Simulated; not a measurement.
**C6H4N2: single points with varied inputs**

How do the results and run time of C6H4N2 respond when the settings are drawn wide?

Computed with an electronic-structure code, Gaussian basis. Level: the settings change from run to run.

### Step 1. The relaxed structure

The structure was relaxed beforehand with PBE0-D4 in a triple-zeta def2 set.

SMILES `N#Cc1ccncc1`, 12 atoms, charge 0, spin multiplicity 1.

Atoms are counted from 1 here; the program's logs count them from 0.

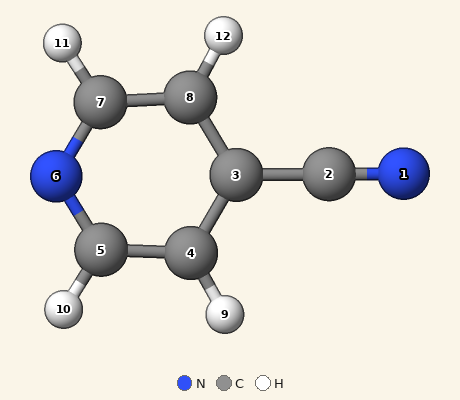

The geometry (nitrogen blue, carbon grey, hydrogen white); atoms are numbered from 1 in the order of the file.

### Step 2. RPBE/aug-cc-pVDZ

Options: charge +1, multiplicity 2, atoms shaken by 0.08 Å.

The input, in.yaml:

```yaml
crystal:
  periodic: [false, false, false]
  atoms:
    - {symbol: N, position_ang: [1.843451, -0.886340, 2.751209]}
    - {symbol: C, position_ang: [1.136653, -0.610069, 1.878073]}
    - {symbol: C, position_ang: [0.441151, -0.203814, 0.679859]}
    - {symbol: C, position_ang: [0.114479, 0.949358, 0.373168]}
    - {symbol: C, position_ang: [-0.396783, 1.391681, -0.711851]}
    - {symbol: N, position_ang: [-0.930412, 0.502268, -1.602584]}
    - {symbol: C, position_ang: [-0.835861, -0.722583, -1.281729]}
    - {symbol: C, position_ang: [-0.177054, -1.068356, -0.061136]}
    - {symbol: H, position_ang: [0.767971, 1.927968, 1.003356]}
    - {symbol: H, position_ang: [-0.433573, 2.420720, -1.009427]}
    - {symbol: H, position_ang: [-1.287367, -1.551545, -1.902054]}
    - {symbol: H, position_ang: [-0.181768, -2.258515, 0.159591]}
basis:
  gaussian: {orbitals: aug-cc-pVDZ}
total_charge: 1
magnetization: {spin_polarized: true, initial_magnetization: 1}
hamiltonian: {xc: {name: RPBE}}
output: {forces: true}
```

The run is started by

```sh
$ dft run in.yaml --threads 2 --pin off --events-out ev --progress --plain --max-ram 22528MiB --backend cpu
```

The log of the run:

```text
Functional definition: RPBE
  name "RPBE"
  cite "Hammer, Hansen & Nørskov, Phys. Rev. B 59, 7413 (1999) doi:10.1103/PhysRevB.59.7413"
  cite "Perdew, Burke & Ernzerhof, Phys. Rev. Lett. 77, 3865 (1996) doi:10.1103/PhysRevLett.77.3865"
  parameter kappa = 0.804
  parameter beta = 0.06672455060314922
  exchange = rpbe_x(kappa = kappa, mu = beta*pi^2/3)
  correlation = pbe_c(beta = beta)
2064 factors; their error is unknown
mean field evaluation 1: about -9232.5957 eV, gradient 6.5e1 eV
mean field evaluation 2: about -9177.9186 eV, gradient 1.2e2 eV
mean field evaluation 4: about -9247.6846 eV, gradient 3.5e1 eV
mean field evaluation 8: about -9255.2676 eV, gradient 5.0e0 eV
mean field evaluation 16: about -9255.3573 eV, gradient 2.3e-1 eV
mean field evaluation 32: about -9255.3575 eV, gradient 2.2e-4 eV
mean field evaluation 64: about -9255.0108 eV, gradient 2.8e0 eV
mean field -9255.35747889 eV, -340.1281138427 hartree, gradient 1.1e-5 eV, S^2 0.753569; 8 other end points of the search recorded, 0 dependent functions left out
the calculation of the forces begins
reference -9255.35756475 eV, -340.1281169981 hartree; 27, 26 occupied and 193, 194 virtual orbitals, 2064 factors
Total energy: -9255.35756475 eV, -340.1281169981 hartree
Atom 0 at     1.843451    -0.886340     2.751209 Å, force     1.259601    -0.633277     1.933097 eV/Å
Atom 1 at     1.136653    -0.610069     1.878073 Å, force    -0.591418     0.623931    -1.860990 eV/Å
Atom 2 at     0.441151    -0.203814     0.679859 Å, force     3.000386    -6.807905     6.023458 eV/Å
Atom 3 at     0.114479     0.949358     0.373168 Å, force     4.103164    13.415560     5.456567 eV/Å
Atom 4 at    -0.396783     1.391681    -0.711851 Å, force    -3.788469     3.344600    -6.630747 eV/Å
Atom 5 at    -0.930412     0.502268    -1.602584 Å, force     0.704275     1.758295     1.101858 eV/Å
Atom 6 at    -0.835861    -0.722583    -1.281729 Å, force    -0.646042    -3.899761    -1.051250 eV/Å
Atom 7 at    -0.177054    -1.068356    -0.061136 Å, force    -2.064425    -9.465764    -3.305145 eV/Å
Atom 8 at     0.767971     1.927968     1.003356 Å, force    -2.069541    -2.513417    -1.574052 eV/Å
Atom 9 at    -0.433573     2.420720    -1.009427 Å, force     0.045981     0.912081    -0.138013 eV/Å
Atom 10 at    -1.287367    -1.551545    -1.902054 Å, force     0.094497     0.689659     0.456604 eV/Å
Atom 11 at    -0.181768    -2.258515     0.159591 Å, force    -0.048010     2.575998    -0.411388 eV/Å
Dipole moment:    -0.561979     0.195415    -0.873285 e Å
```

Run time: 27 s. Hardware: 2 threads of AMD EPYC 7R13, shared host.

Largest force 15.053 eV/Å, ⟨S²⟩ 0.754.

### Step 3. HSE06/pcseg-2

This run has charge -1, multiplicity 2, atoms shaken by 0.15 Å, D4 dispersion, high accuracy.

The input, in.yaml:

```yaml
crystal:
  periodic: [false, false, false]
  atoms:
    - {symbol: N, position_ang: [1.771425, -0.907440, 2.716522]}
    - {symbol: C, position_ang: [0.984629, -0.679413, 1.809658]}
    - {symbol: C, position_ang: [0.435517, -0.386353, 0.607616]}
    - {symbol: C, position_ang: [0.351924, 1.218744, 0.315615]}
    - {symbol: C, position_ang: [-0.324243, 1.407109, -0.950645]}
    - {symbol: N, position_ang: [-1.004979, 0.477344, -1.654914]}
    - {symbol: C, position_ang: [-0.777553, -0.853900, -1.007653]}
    - {symbol: C, position_ang: [-0.192898, -1.262431, -0.133184]}
    - {symbol: H, position_ang: [0.542582, 1.964039, 1.054509]}
    - {symbol: H, position_ang: [-0.250452, 2.579398, -0.755570]}
    - {symbol: H, position_ang: [-1.554245, -1.247461, -2.009384]}
    - {symbol: H, position_ang: [0.083896, -2.081404, -0.013709]}
basis:
  gaussian: {orbitals: pcseg-2}
total_charge: -1
magnetization: {spin_polarized: true, initial_magnetization: 1}
hamiltonian: {xc: {name: HSE06}, dispersion: d4}
accuracy: high
output: {forces: true}
```

The run is started by

```sh
$ dft run in.yaml --threads 2 --pin off --events-out ev --progress --plain --max-ram 22528MiB --backend cuda --devices 0, --max-vram 18GiB
```

The log of the run:

```text
Functional definition: HSE06
  name "HSE06"
  cite "Heyd, Scuseria & Ernzerhof, J. Chem. Phys. 118, 8207 (2003) doi:10.1063/1.1564060"
  cite "Krukau, Vydrov, Izmaylov & Scuseria, J. Chem. Phys. 125, 224106 (2006) doi:10.1063/1.2404663"
  cite "Heyd & Scuseria, J. Chem. Phys. 120, 7274 (2004) doi:10.1063/1.1668634"
  cite "Ernzerhof & Perdew, J. Chem. Phys. 109, 3313 (1998) doi:10.1063/1.476928"
  cite "Perdew, Burke & Ernzerhof, Phys. Rev. Lett. 77, 3865 (1996) doi:10.1103/PhysRevLett.77.3865"
  parent pbe
  parameter a = 0.25
  parameter omega = 0.11/bohr
  # The whole range is PBE's own exchange, as in plane waves. The composition of these papers is wPBEh.
  exchange = pbe_x - a*pbe_x_sr(omega) + a*exact_x_sr(omega)
  correlation = pbe_c
5420 factors; integrals over basis functions are off by at most 2.9e-8 eV
124 factors; integrals over basis functions are off by at most 2.1e-9 eV
mean field evaluation 1: about -9241.3700 eV, gradient 4.5e1 eV
mean field evaluation 2: about -9223.0256 eV, gradient 6.7e1 eV
mean field evaluation 4: about -9250.2808 eV, gradient 7.4e0 eV
mean field evaluation 8: about -9250.5792 eV, gradient 7.2e-1 eV
mean field evaluation 16: about -9250.6890 eV, gradient 1.5e-2 eV
mean field evaluation 32: about -9250.6890 eV, gradient 3.5e-6 eV
mean field -9250.68897896 eV, -339.9565496346 hartree, gradient 4.6e-8 eV, S^2 0.766684; 0 other end points of the search recorded, 0 dependent functions left out
the calculation of the forces begins
reference -9250.68898314 eV, -339.9565497880 hartree; 28, 27 occupied and 268, 269 virtual orbitals, 5420 factors
Total energy: -9250.98242337 eV, -339.9673335176 hartree
Atom 0 at     1.771425    -0.907440     2.716522 Å, force    -3.184547     0.733914    -2.620782 eV/Å
Atom 1 at     0.984629    -0.679413     1.809658 Å, force     4.715892    -1.329842     3.835924 eV/Å
Atom 2 at     0.435517    -0.386353     0.607616 Å, force     2.792917     8.863658     4.748100 eV/Å
Atom 3 at     0.351924     1.218744     0.315615 Å, force    -1.556155    -6.409009    -2.760433 eV/Å
Atom 4 at    -0.324243     1.407109    -0.950645 Å, force     1.271938     2.473763     5.094230 eV/Å
Atom 5 at    -1.004979     0.477344    -1.654914 Å, force     2.111859     0.770911     2.495843 eV/Å
Atom 6 at    -0.777553    -0.853900    -1.007653 Å, force   -15.954703     8.471905   -23.756483 eV/Å
Atom 7 at    -0.192898    -1.262431    -0.133184 Å, force     5.058984     2.342740    10.176712 eV/Å
Atom 8 at     0.542582     1.964039     1.054509 Å, force     0.436094     0.277951     0.165750 eV/Å
Atom 9 at    -0.250452     2.579398    -0.755570 Å, force    -1.403860    -1.464480    -2.938930 eV/Å
Atom 10 at    -1.554245    -1.247461    -2.009384 Å, force     2.495438    -1.167419     3.431868 eV/Å
Atom 11 at     0.083896    -2.081404    -0.013709 Å, force     3.216142   -13.564092     2.128201 eV/Å
Dipole moment:    -0.261706     0.059455    -0.293999 e Å
```

It took 13 s on 1 × H100 (card shared with other runs) with 2 threads of AMD EPYC 7R13, shared host; peak host memory 1.4 GiB.

Largest force 29.845 eV/Å, ⟨S²⟩ 0.767.

### Step 4. wB97X-V/def2-mTZVPP

Set apart from the defaults: charge -1, multiplicity 2, restricted open-shell orbitals, density fitting with cc-pVTZ-jkfit, finite nuclei.

The input, in.yaml:

```yaml
crystal:
  periodic: [false, false, false]
  atoms:
    - {symbol: N, position_ang: [1.713165, -1.002380, 2.785662]}
    - {symbol: C, position_ang: [1.136617, -0.665165, 1.848324]}
    - {symbol: C, position_ang: [0.421371, -0.246701, 0.685410]}
    - {symbol: C, position_ang: [0.306262, 1.104297, 0.373813]}
    - {symbol: C, position_ang: [-0.399035, 1.450929, -0.766840]}
    - {symbol: N, position_ang: [-0.970002, 0.567764, -1.577661]}
    - {symbol: C, position_ang: [-0.852591, -0.718384, -1.268715]}
    - {symbol: C, position_ang: [-0.172101, -1.182981, -0.155258]}
    - {symbol: H, position_ang: [0.755419, 1.859684, 1.005554]}
    - {symbol: H, position_ang: [-0.508882, 2.496034, -1.040379]}
    - {symbol: H, position_ang: [-1.327698, -1.421047, -1.946709]}
    - {symbol: H, position_ang: [-0.102513, -2.242052, 0.056810]}
basis:
  gaussian: {orbitals: def2-mTZVPP, fitting: {mean_field: cc-pVTZ-jkfit}, nuclear_model: gaussian}
total_charge: -1
magnetization: {spin_polarized: false, initial_magnetization: 1}
hamiltonian: {xc: {name: wB97X-V}}
```

The run is started by

```sh
$ dft run in.yaml --threads 2 --pin off --events-out ev --progress --plain --max-ram 22528MiB --backend cpu
```

The log of the run:

```text
Functional definition: wB97X-V
  name "wB97X-V"
  cite "Mardirossian & Head-Gordon, Phys. Chem. Chem. Phys. 16, 9904 (2014) doi:10.1039/C3CP54374A"
  cite "Becke, J. Chem. Phys. 107, 8554 (1997) doi:10.1063/1.475007"
  cite "Vydrov & Van Voorhis, J. Chem. Phys. 133, 244103 (2010) doi:10.1063/1.3521275"
  parameter omega = 0.3/bohr
  parameter cx = 0.167
  parameter cx1 = 0.603
  parameter cx2 = 1.194
  parameter css0 = 0.556
  parameter css1 = -0.257
  parameter cos0 = 1.219
  parameter cos1 = -1.850
  parameter b = 6.0
  parameter c = 0.01
  exchange = spin_sum(e_x_unif_sr(omega)*poly(b97_u_x, 1 - cx, cx1, cx2)) + cx*exact_x_sr(omega) + exact_x_lr(omega)
  correlation = spin_sum(e_c_pw_same_spin*poly(b97_u_same, css0, css1))
      + integral(e_c_pw_opposite_spin*poly(b97_u_opposite, cos0, cos1)) + vv10(b, c)
752 factors; integrals over basis functions are off by at most 2.0e-1 eV
752 factors; integrals over basis functions are off by at most 1.7e-5 eV
mean field evaluation 1: about -9261.8045 eV, gradient 4.5e1 eV
mean field evaluation 2: about -9261.8113 eV, gradient 4.5e1 eV
mean field evaluation 4: about -9266.1862 eV, gradient 9.5e0 eV
mean field evaluation 8: about -9266.4072 eV, gradient 2.5e-1 eV
mean field evaluation 16: about -9266.4074 eV, gradient 2.1e-4 eV
mean field -9266.40744934 eV, -340.5341927666 hartree, gradient 2.8e-5 eV, S^2 0.750000; 2 other end points of the search recorded, 0 dependent functions left out
reference -9266.40744762 eV, -340.5341927037 hartree; 28, 27 occupied and 154, 155 virtual orbitals, 752 factors
Total energy: -9266.40744762 eV, -340.5341927037 hartree
```

Run time: 27 s. Hardware: 2 threads of AMD EPYC 7R13, shared host; peak memory 1 GiB.

### Step 5. wPBEh/def2-SVPD

Options: multiplicity 3, a grid of angular degree 11.

in.yaml: that of step 4 with these lines changed.

```diff
@@ -16,5 +16,4 @@
 basis:
-  gaussian: {orbitals: def2-mTZVPP, fitting: {mean_field: cc-pVTZ-jkfit}, nuclear_model: gaussian}
-total_charge: -1
-magnetization: {spin_polarized: false, initial_magnetization: 1}
-hamiltonian: {xc: {name: wB97X-V}}
+  gaussian: {orbitals: def2-SVPD, final_grid: {core_spheres: 5, valence_spheres: 4, degree: 11}}
+magnetization: {spin_polarized: true, initial_magnetization: 2}
+hamiltonian: {xc: {name: wPBEh}}
```

The command is unchanged.

The log of the run:

```text
Functional definition: wPBEh
  name "wPBEh"
  cite "Heyd, Scuseria & Ernzerhof, J. Chem. Phys. 118, 8207 (2003) doi:10.1063/1.1564060"
  cite "Krukau, Vydrov, Izmaylov & Scuseria, J. Chem. Phys. 125, 224106 (2006) doi:10.1063/1.2404663"
  cite "Heyd & Scuseria, J. Chem. Phys. 120, 7274 (2004) doi:10.1063/1.1668634"
  cite "Ernzerhof & Perdew, J. Chem. Phys. 109, 3313 (1998) doi:10.1063/1.476928"
  cite "Perdew, Burke & Ernzerhof, Phys. Rev. Lett. 77, 3865 (1996) doi:10.1103/PhysRevLett.77.3865"
  parent pbe
  parameter a = 0.25
  parameter omega = 0.11/bohr
  exchange = wpbe_x - a*pbe_x_sr(omega) + a*exact_x_sr(omega)
  correlation = pbe_c
1620 factors; their error is unknown
162 factors; integrals over basis functions are off by at most 3.3e-7 eV
mean field evaluation 1: about -9238.4816 eV, gradient 3.8e1 eV
mean field evaluation 2: about -9222.1809 eV, gradient 6.7e1 eV
mean field evaluation 4: about -9245.2539 eV, gradient 6.8e0 eV
mean field evaluation 8: about -9245.4845 eV, gradient 2.9e-1 eV
mean field evaluation 16: about -9245.5865 eV, gradient 3.2e-1 eV
mean field evaluation 32: about -9246.0020 eV, gradient 1.7e-5 eV
mean field evaluation 64: about -9245.5309 eV, gradient 1.7e-1 eV
mean field -9246.00203684 eV, -339.7843076887 hartree, gradient 1.7e-5 eV, S^2 2.020847; 8 other end points of the search recorded, 0 dependent functions left out
reference -9246.00207100 eV, -339.7843089439 hartree; 28, 26 occupied and 164, 166 virtual orbitals, 1620 factors
Total energy: -9246.00207100 eV, -339.7843089439 hartree
```

Run time: 41 s. Hardware: 2 threads of AMD EPYC 7R13, shared host; peak memory 0.84 GiB.

⟨S²⟩ 2.021.

### Step 6. revPBE0/6-31G

Set apart from the defaults: charge -1, multiplicity 2, restricted open-shell orbitals, coordinates scaled by 1.12, the search for lower states set to full.

The input, in.yaml:

```yaml
crystal:
  periodic: [false, false, false]
  atoms:
    - {symbol: N, position_ang: [1.918745, -1.122665, 3.119941]}
    - {symbol: C, position_ang: [1.273011, -0.744985, 2.070123]}
    - {symbol: C, position_ang: [0.471936, -0.276305, 0.767659]}
    - {symbol: C, position_ang: [0.343014, 1.236813, 0.418670]}
    - {symbol: C, position_ang: [-0.446919, 1.625040, -0.858861]}
    - {symbol: N, position_ang: [-1.086402, 0.635896, -1.766980]}
    - {symbol: C, position_ang: [-0.954902, -0.804590, -1.420961]}
    - {symbol: C, position_ang: [-0.192753, -1.324939, -0.173889]}
    - {symbol: H, position_ang: [0.846069, 2.082846, 1.126220]}
    - {symbol: H, position_ang: [-0.569948, 2.795559, -1.165225]}
    - {symbol: H, position_ang: [-1.487022, -1.591572, -2.180314]}
    - {symbol: H, position_ang: [-0.114814, -2.511098, 0.063627]}
basis:
  gaussian: {orbitals: 6-31G}
total_charge: -1
magnetization: {spin_polarized: false, initial_magnetization: 1}
hamiltonian: {xc: {name: revPBE0}}
scf: {lower_state_search: full}
output: {forces: true}
```

The command is unchanged.

The log of the run:

```text
Functional definition: revPBE0
  name "revPBE0"
  cite "Zhang & Yang, Phys. Rev. Lett. 80, 890 (1998) doi:10.1103/PhysRevLett.80.890"
  cite "Adamo & Barone, J. Chem. Phys. 110, 6158 (1999) doi:10.1063/1.478522"
  cite "Perdew, Burke & Ernzerhof, Phys. Rev. Lett. 77, 3865 (1996) doi:10.1103/PhysRevLett.77.3865"
  parameter a = 0.25
  parameter kappa = 1.245
  parameter beta = 0.06672455060314922
  exchange = (1 - a)*pbe_x(kappa = kappa, mu = beta*pi^2/3) + a*exact_x
  correlation = pbe_c(beta = beta)
1154 factors; integrals over basis functions are off by at most 2.4e-4 eV
mean field evaluation 1: about -9250.2286 eV, gradient 4.5e1 eV
mean field evaluation 2: about -9250.2809 eV, gradient 4.5e1 eV
mean field evaluation 4: about -9254.6898 eV, gradient 1.5e1 eV
mean field evaluation 8: about -9255.3154 eV, gradient 3.2e-1 eV
mean field evaluation 16: about -9255.3169 eV, gradient 3.7e-3 eV
mean field evaluation 32: about -9254.6371 eV, gradient 8.8e0 eV
mean field evaluation 64: about -8971.4364 eV, gradient 1.8e2 eV
mean field evaluation 96: about -9255.3168 eV, gradient 7.6e-2 eV
mean field evaluation 128: about -9255.3169 eV, gradient 2.7e-5 eV
mean field evaluation 160: about -9204.9724 eV, gradient 3.8e1 eV
mean field evaluation 192: about -9024.6276 eV, gradient 1.8e2 eV
mean field -9255.31686279 eV, -340.1266212284 hartree, gradient 3.3e-5 eV, S^2 0.750000; 9 other end points of the search recorded, 0 dependent functions left out
the calculation of the forces begins
reference -9255.31688860 eV, -340.1266221769 hartree; 28, 27 occupied and 52, 53 virtual orbitals, 1154 factors
Total energy: -9255.31688860 eV, -340.1266221769 hartree
Atom 0 at     1.918745    -1.122665     3.119941 Å, force    -3.752650     2.194771    -6.100794 eV/Å
Atom 1 at     1.273011    -0.744985     2.070123 Å, force     1.139057    -0.665964     1.851479 eV/Å
Atom 2 at     0.471936    -0.276305     0.767659 Å, force     0.774945    -0.452834     1.259849 eV/Å
Atom 3 at     0.343014     1.236813     0.418670 Å, force    -1.387752     0.032324    -2.181717 eV/Å
Atom 4 at    -0.446919     1.625040    -0.858861 Å, force     1.209180    -1.778004     2.070184 eV/Å
Atom 5 at    -1.086402     0.635896    -1.766980 Å, force     1.341544    -0.785496     2.182266 eV/Å
Atom 6 at    -0.954902    -0.804590    -1.420961 Å, force     1.607811     0.129364     2.511531 eV/Å
Atom 7 at    -0.192753    -1.324939    -0.173889 Å, force    -1.096478     1.422099    -1.860405 eV/Å
Atom 8 at     0.846069     2.082846     1.126220 Å, force    -1.328485    -2.268710    -1.865030 eV/Å
Atom 9 at    -0.569948     2.795559    -1.165225 Å, force     0.281211    -3.181207     0.749034 eV/Å
Atom 10 at    -1.487022    -1.591572    -2.180314 Å, force     1.404368     2.194329     1.993215 eV/Å
Atom 11 at    -0.114814    -2.511098     0.063627 Å, force    -0.192750     3.159328    -0.609613 eV/Å
Dipole moment:    -0.241724     0.141362    -0.392924 e Å
```

It took 19 s on 2 threads of AMD EPYC 7R13, shared host.

Largest force 7.491 eV/Å.

### Step 7. revPBE/STO-3G

Set apart from the defaults: atoms shaken by 0.08 Å, the search for lower states set to full.

The input, in.yaml:

```yaml
crystal:
  periodic: [false, false, false]
  atoms:
    - {symbol: N, position_ang: [1.697201, -0.998333, 2.656859]}
    - {symbol: C, position_ang: [1.053333, -0.697021, 1.803823]}
    - {symbol: C, position_ang: [0.582721, -0.179815, 0.606129]}
    - {symbol: C, position_ang: [0.162723, 1.249421, 0.261210]}
    - {symbol: C, position_ang: [-0.408065, 1.384989, -0.711847]}
    - {symbol: N, position_ang: [-0.880014, 0.596957, -1.580657]}
    - {symbol: C, position_ang: [-0.902179, -0.768432, -1.257593]}
    - {symbol: C, position_ang: [-0.062497, -1.193855, -0.174623]}
    - {symbol: H, position_ang: [0.807468, 1.933493, 1.031411]}
    - {symbol: H, position_ang: [-0.470975, 2.383612, -0.981296]}
    - {symbol: H, position_ang: [-1.277929, -1.364789, -2.026949]}
    - {symbol: H, position_ang: [-0.105732, -2.293731, -0.027789]}
basis:
  gaussian: {orbitals: STO-3G}
hamiltonian: {xc: {name: revPBE}}
scf: {lower_state_search: full}
```

Launched as before.

The log of the run:

```text
Functional definition: revPBE
  name "revPBE"
  cite "Zhang & Yang, Phys. Rev. Lett. 80, 890 (1998) doi:10.1103/PhysRevLett.80.890"
  cite "Perdew, Burke & Ernzerhof, Phys. Rev. Lett. 77, 3865 (1996) doi:10.1103/PhysRevLett.77.3865"
  parameter kappa = 1.245
  parameter beta = 0.06672455060314922
  exchange = pbe_x(kappa = kappa, mu = beta*pi^2/3)
  correlation = pbe_c(beta = beta)
622 factors; integrals over basis functions are off by at most 4.5e-5 eV
mean field evaluation 1: about -9139.4751 eV, gradient 3.2e1 eV
mean field evaluation 2: about -9139.2408 eV, gradient 3.2e1 eV
mean field evaluation 4: about -9141.6003 eV, gradient 1.1e1 eV
mean field evaluation 8: about -9142.0517 eV, gradient 2.2e-1 eV
mean field evaluation 16: about -9142.0517 eV, gradient 1.5e-4 eV
mean field -9142.05165654 eV, -335.9642016726 hartree, gradient 1.8e-5 eV, S^2 0.000000; 0 other end points of the search recorded, 0 dependent functions left out
reference -9142.05168382 eV, -335.9642026753 hartree; 27, 27 occupied and 17, 17 virtual orbitals, 622 factors
Total energy: -9142.05168382 eV, -335.9642026753 hartree
```

Run time: 1.2 s. Hardware: 2 threads of AMD EPYC 7R13, shared host.

(Part 1 of 2 ends here.)
